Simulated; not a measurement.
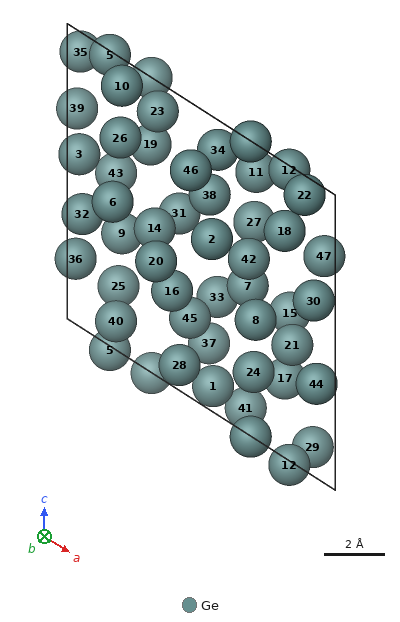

*The input geometry (spheres-only view of the cell of the calculation, along the b axis; atoms are numbered from 1 in the order of the input). An atom can appear more than once, as a periodic image.*

Ge: single-point calculation (part 1 of 2)

System: Ge (defect cell, 47 atoms in the cell).
Method: DFT PBE, scalar-relativistic, plane waves, PAW, spin-polarised.

The structure derives from an entry of the Crystallography Open Database. Figures and captions count atoms from 1; the log counts them from 0 in places.

## The program's output
```
Warning: checkpoint.read: spin seed differs: saved 8dcb6cdff582…, current 41879481ceb7…; the loaded state replaces the seed-built initial guess (but the starting_ns of a DFT+U solve that opens without the state's occupation matrices), so the run may converge into the producing seed's basin, or, where the symmetry group that follows from this deck's starting moments and starting_ns does not hold the saved magnetisation, lose that magnetisation at its first build. Where atoms have moved since the state was saved, this difference can also decide whether moments are moved with them. A self-consistent run of this deck without the state starts from its starting moments and, under a DFT+U term, its starting_ns
scf.n_extra_bands = 17 over 329 filled bands (N_el = 658.0): the run solves 346 bands
Engine: dft, aarch64-unknown-linux-gnu
Pseudopotentials: kind: paw
Pseudopotential: Ge, paw, valence charge 14, recommended cutoff 420 eV (normal), Ge.paw
Functional definition: PBE
  parameter kappa = 0.804
  parameter beta = 0.06672455060314922
  exchange = pbe_x(kappa = kappa, mu = beta*pi^2/3)
  correlation = pbe_c(beta = beta)
Crystal: 47 atoms, lattice volume = 981.804 Å³
Basis set: ecut = 420 eV, 19211 PW (Γ), exchange–correlation on 150×150×150 points (8 copies of the dense FFT grid, shifted against one another)
Bands: 346, of which v1, the nominal top of the filled ones, is band 329 counted from 1 (328 counted from 0)
Symmetry: 1 space group operations
Space group: P1 (ITA 1), of the structure as read, at distance tolerance 9.9e-5 Å
k-points: 8
Non-local potential: Ge, projectors of the file, l = 0: 2, l = 1: 2, l = 2: 3, l = 3: 1
PAW form: soft (Blöchl's): semilocal exchange-correlation on the pseudo side does not see the compensation charge
PAW one-centre angular grid: Ge, 590 points (default); XC on 64 Gauss nodes
Initial density: read from a saved state, or passed on in memory by an earlier SCF of this step, an earlier step, the calling program or the single point that the run made first
Stability of the state it starts from, as read at its close in the collinear treatment: not read negative (Ritz values of 1 − χ₀K, real part plus size of imaginary part, from 0.98 to 0.99, by the mixing steps under no symmetry, where an eigenvalue check first deferred convergence); its run was given moments
Initial wavefunctions: pseudopotential atomic-orbital guess
Functional: x = pbe(κ = 0.804, μ = 0.2195149727645171), c = pbe(β = 0.06672455060314922)
iter 1 solved again at ethr=1.10e-7 eV; its pass at ethr=3.10e-3 eV (dr2=7.25e-4 eV) is discarded
SCF iter   1: F=—  HF=-201855.109233 eV  |F-HF|=—  |Δ(HF+E_count)|=         —  Δρ=4.10e-7 (↑4.08e-7 ↓4.10e-7)  dr2=3.63e-9  dr2_m=2.56e-12  M=0.000 μB ∫|m|=0.000 μB  β_m=0.30  ethr=1.10e-7  ⟨swp⟩=2.4  Hψ=33702  notcnv=0
eigensolver tolerance schedule: the retry pair's looser diagonalisation over-reported the residual by 199978.51 of it (diagonalisation noise at an unbounded share of the residual, at the tolerance the schedule requests for it); recorded, not acted on — ethr = c·dr2/N_el stays at c = 1.0e-1
preconditioner: auto → Kerker (q_TF=auto, 2.552 Å⁻¹)  [metal: Δε(μ)=0.031 eV  Ē_g=20.208 eV  σ=0.050 eV  W_gap=0.34  n_scr=288 (ndim 8)  ℏωp=30.4 eV  f_vac=0.011  D(μ)=5.39/eV (n_scr^D=14)]
spin=Collinear: Kerker preconditioning applied to the charge; magnetization (m = ρ↑ − ρ↓) channel mixes plain (no charge-response kernel on spin).
SCF iter   2: F=—  HF=-201855.109425 eV  |F-HF|=—  |Δ(HF+E_count)|=   1.92e-4  Δρ=1.71e-7 (↑1.71e-7 ↓1.68e-7)  dr2=7.56e-10  dr2_m=1.61e-12  M=0.000 μB ∫|m|=0.000 μB  β_m=0.27  ethr=1.00e-12  ⟨swp⟩=5.4  Hψ=21002  notcnv=0
SCF iter   3: F=-201855.109425 eV  HF=-201855.109425 eV  |F-HF|=4.66e-10  |Δ(HF+E_count)|=  3.49e-10  Δρ=1.17e-7 (↑1.17e-7 ↓1.15e-7)  dr2=4.98e-10  dr2_m=1.22e-12  M=0.000 μB ∫|m|=0.000 μB  ethr=1.00e-12  ⟨swp⟩=1.0  Hψ=11138  notcnv=0
SCF 1 converged in 3 iterations: F = -201855.109425 eV  dr2 = 4.98e-10
  greatest PAW one-centre occupation: 0.998 electrons in one spin orbital (limit 2), on the Ge atom at site 21 (counted from 0), in its partial waves of l = 2
NSCF: frozen V_eff on 8 k-points
SCF converged after 3 iterations
Magnetization: 0.0000 μB (329.0000 up, 329.0000 down)
Absolute magnetization: 0.0000 μB (∫|ρ↑−ρ↓|, with the PAW one-centre terms)
Spin contamination: 0.0000 ħ² per cell (⟨S²⟩ above its minimum at these occupations)
Per-site moments (μB) at R_I (Å): [(8.627697911233999e-9, 1.0265519057100738), (9.414063212620496e-9, 1.0252258430623362), (1.0105799626940303e-8, 1.025578329413893), (1.3369260201322588e-7, 1.0291528073535214), (6.978370367689582e-10, 1.030563314790497), (4.7286055480583715e-8, 1.0263785858658858), (1.7621488205274904e-8, 1.0320728883090178), (1.5475387687532364e-8, 1.0360616227755455), (-1.9915721709539988e-10, 1.02965888157573), (-4.418455267758333e-9, 1.0271177086894068), (-3.5518768567010987e-9, 1.0269120537694825), (1.0284464213600662e-9, 1.030527651950436), (1.3462539349591402e-7, 1.0286994685401216), (4.6626352405555586e-8, 1.0254084215199057), (1.5854337567468898e-8, 1.031366593334583), (-2.551117487170782e-7, 1.0285437214513091), (1.1700057375107487e-9, 1.0266544040510168), (1.2950192468887454e-7, 1.0252258430623362), (1.746533451031728e-8, 1.0277419173170976), (7.565537064052423e-8, 1.0263785858658858), (-4.647787842497469e-9, 1.0266742040209262), (-6.867597035439619e-8, 1.059133790366065), (3.928333574270197e-9, 1.030646048438087), (2.0848577708700265e-8, 1.0352805674029795), (2.962724099931801e-9, 1.030563314790497), (2.5176070794860236e-9, 1.0314763677959777), (2.892978528228766e-8, 1.030091262944248), (3.355244960954106e-8, 1.0285988381830489), (6.19747122705562e-8, 1.0269120537694825), (2.4070098257353717e-8, 1.0383262165997762), (2.2527176976625193e-8, 1.02965888157573), (7.570270844329268e-8, 1.0254084215199057), (-4.794699386543978e-9, 1.0264994260198868), (5.448295961043533e-9, 1.0311589958636027), (-6.897939164789803e-8, 1.0592295180825348), (2.794310876669786e-9, 1.0300626976577156), (2.0462230289452664e-8, 1.0349250173114168), (1.9642078610612005e-9, 1.0307329141690995), (2.9181036358358524e-8, 1.0303496573395652), (6.23504893572945e-8, 1.0271177086894068), (3.3277764530735876e-8, 1.0289744170180644), (2.3482365416193353e-8, 1.0397147783427256), (2.0689202885029802e-8, 1.0299769940045242), (-2.5917851970076587e-7, 1.0304099702538276), (-6.918043822181091e-10, 1.0265519057100738), (1.7162173143277364e-8, 1.0273115689419872), (1.2846729189276715e-7, 1.025578329413893)]
Free energy (F): -201855.109425 eV
Harris-Foulkes:  -201855.109425 eV  (|F-HF|=4.66e-10)
Internal energy: -201855.102684 eV  (E = F + TS)
E sigma→0 (E₀):  -201855.106054 eV
Entropy (-TS):   -0.006741 eV (-0.143 meV/atom)
Fermi energy:    9.248385 eV
--- Per-component energies (eV) ---
  E_band       = -6341.500481
  E_kinetic    = 5221.010660
  E_local      = -110190.666459  (includes V_loc(G=0)·N_el)
  E_nonlocal   = 19623.090526
  E_hartree    = 48326.903004
  E_xc         = -3551.223254
  E_vxc        = -3034.673175  (∫ρ·V_xc dr)
  E_paw        = -94883.209675  (= ΣΔE_a)
  E_vpaw       = -14614.079873  (= ΣTr[D̂ρ^β])
  E_aug_tail   = 0.014318  (compensation charges beyond the density's cutoff)
  E_ewald      = -66401.021802
  E_smearing   = -0.006741  (= −TS)
  E_closure    = 0.000000  (closes the sum)
  Σ components = -201855.109425   (vs F -201855.109425, Δ=0.00e0)
--- Forces (eV/Å), atoms counted from 1 ---
  atom   1  Ge    -0.01018133    -0.00052345     0.00306643
  atom   2  Ge     0.00242368     0.01021442    -0.00564697
  atom   3  Ge     0.02216568    -0.00374692    -0.00482648
  atom   4  Ge     0.00534736    -0.02039243     0.00878059
  atom   5  Ge    -0.00111807    -0.01890457    -0.00170053
  atom   6  Ge     0.01246841     0.00744890     0.00178148
  atom   7  Ge    -0.02161127     0.00361629    -0.01261712
  atom   8  Ge     0.01571533    -0.00229519     0.01024947
  atom   9  Ge     0.01911838     0.00829828     0.00428507
  atom  10  Ge    -0.00792181    -0.01873956    -0.00713609
  atom  11  Ge    -0.00376665    -0.00244365    -0.00507353
  atom  12  Ge    -0.00059782    -0.01480454     0.00056280
  atom  13  Ge    -0.01271365    -0.01519606    -0.01928900
  atom  14  Ge     0.00525781     0.02741950     0.00183108
  atom  15  Ge     0.00803057    -0.01850042     0.01638260
  atom  16  Ge    -0.00469513     0.01013970     0.01767483
  atom  17  Ge     0.00602065     0.00446134    -0.01028047
  atom  18  Ge     0.00240262     0.00180593     0.01945465
  atom  19  Ge    -0.00667805    -0.00101981    -0.00256707
  atom  20  Ge     0.00492177     0.02109040    -0.03152335
  atom  21  Ge    -0.01388762    -0.01431188     0.00420152
  atom  22  Ge    -0.00908493    -0.01658873    -0.01112275
  atom  23  Ge    -0.00246506     0.01098482     0.00144547
  atom  24  Ge     0.00235691     0.00381144    -0.00548634
  atom  25  Ge    -0.01306167     0.00727473     0.00355923
  atom  26  Ge     0.01854101    -0.01038195     0.00461303
  atom  27  Ge    -0.00623240     0.01357862     0.01558611
  atom  28  Ge    -0.02671145     0.00160032     0.04089818
  atom  29  Ge    -0.00120410     0.00057250    -0.00496246
  atom  30  Ge     0.00430145     0.01729127     0.01180334
  atom  31  Ge     0.01255371    -0.00804307    -0.00144598
  atom  32  Ge     0.01411725    -0.00213463     0.00842832
  atom  33  Ge    -0.01599685    -0.00444932    -0.00974162
  atom  34  Ge     0.00826502     0.00390067    -0.00696052
  atom  35  Ge    -0.01974171     0.00734387     0.00189767
  atom  36  Ge     0.00595179    -0.02054035     0.00402131
  atom  37  Ge     0.00396803    -0.00619480    -0.00007841
  atom  38  Ge    -0.01338658     0.02583248    -0.01284507
  atom  39  Ge     0.00197036    -0.01018145     0.00013613
  atom  40  Ge    -0.00878453     0.00241936     0.01124418
  atom  41  Ge     0.00536210     0.00762902     0.00207566
  atom  42  Ge    -0.00274798    -0.00709900     0.00486995
  atom  43  Ge     0.00115297     0.00969493    -0.00709433
  atom  44  Ge     0.01433157     0.01153432    -0.01386604
  atom  45  Ge     0.00419182     0.00722802     0.00197894
  atom  46  Ge     0.00315128    -0.01052332     0.00073376
  atom  47  Ge    -0.00149513     0.00182777    -0.02729771
  max |Σ_I F_I| component: 3.81e-6 eV/Å
--- Band table (eV; the first three rows and the last of 16) ---
  k-point 0 ↑: bands = ["-15.5787", "-15.5771", "-15.5394", "-15.5376", "-15.5171", "-15.5161", "-15.5052", "-15.5039", "-15.4690", "-15.4675", ... 136 levels left out ..., "-15.0626", "-15.0612", "-15.0599", "-15.0577", "-15.0564", "-15.0544", "-15.0526", "-15.0515", "-15.0501", "-15.0482", "-15.0443", "-15.0434", "-15.0427", "-15.0403", "-15.0398", "-15.0377", "-15.0358", "-15.0353", "-15.0331", "-15.0326", "-15.0323", "-15.0278", "-15.0273", "-15.0261", "-15.0242", "-15.0232", "-15.0220", "-15.0213", "-15.0160",
      "-15.0154", "-15.0148", "-15.0119", "-15.0109", "-15.0064", "-15.0061", "-15.0046", "-15.0018", "-15.0004", "-15.0002", "-15.0000", "-14.9966", "-14.9928", "-14.9920", "-14.9879", "-14.9852", "-14.9833", "-14.9820", "-14.9813", "-14.9798", "-14.9780", "-14.9756", "-14.9755", "-14.9730", "-14.9715", "-14.9699", "-14.9659", "-14.9653", "-14.9639", "-14.9631", "-14.9585", "-14.9565", "-14.9560", "-14.9556", "-14.9530", "-14.9471", "-14.9460", "-14.9436", "-14.9398", "-14.9378",
      "-14.9325", "-14.9313", "-14.9305", "-14.9273", "-14.9246", "-14.9182", "-14.9155", "-14.9137", "-14.9117", "-14.9074", "-14.9046", "-14.8983", "-14.8945", "-14.8898", "-14.8878", "-14.8877", "-14.8769", "-14.8736", "-14.8614", "-14.8605", "-3.4076", "-2.1053", "-2.1030", "-1.9281", "-1.8942", "-1.7026", "-1.6412", "-1.5735", "-1.5424", "-1.5261", "-1.4167", "-1.3553", "-1.2082", "-0.8928", "-0.5526", "-0.0235", "0.1211", "0.2834", "0.3241", "0.4365",
      "0.7216", "0.8771", "0.9985", "1.1299", "1.1520", "1.2108", "1.2585", "1.3082", "1.3617", "1.4021", "1.8655", "2.3243", "2.6698", "2.6743", "2.8469", "2.8589", "2.9806", "2.9924", "3.3113", "3.3836", "3.4628", "3.5870", "3.6222", "3.7032", "3.7564", "3.8530", "4.1043", "5.1378", "5.2990", "5.3086", "5.3886", "5.3944", "5.4647", "5.6218", "5.6888", "6.0351", "6.1026", "6.1759", "6.2041", "6.2820",
      "6.3049", "6.4928", "6.5000", "6.7713", "7.0753", "7.1494", "7.2683", "7.2865", "7.3828", "7.4611", "7.4804", "7.5521", "7.7457", "7.8621", "7.9808", "7.9841", "8.0281", "8.1005", "8.1349", "8.1813", "8.2490", "8.2681", "8.2851", "8.3222", "8.3498", "8.5170", "8.5482", "8.5565", "8.6700", "8.7122", "8.8215", "8.8977", "9.0123", "9.1429", "9.5044", "9.5131", "9.7061", "9.7518", "9.9512", "10.2005",
      "10.2339", "10.3452", "10.4152", "10.4339", "10.4636", "10.5264", "10.5441", "10.6209", "10.8334", "10.9357", "10.9688"]
```

Time and hardware: a run of the calculation behind this (47 atoms in its input, 3 SCF iterations) needed 7 min (wall time) on 8 threads of Arm Neoverse V2, with a peak memory of 13 GiB. Command: `dft run input.yaml --threads 8 --pin off --max-ram 16384MiB --backend cpu --events-out ev --progress --plain --runs-dir out`. The host was shared, so the time is rough. The program was a development build.
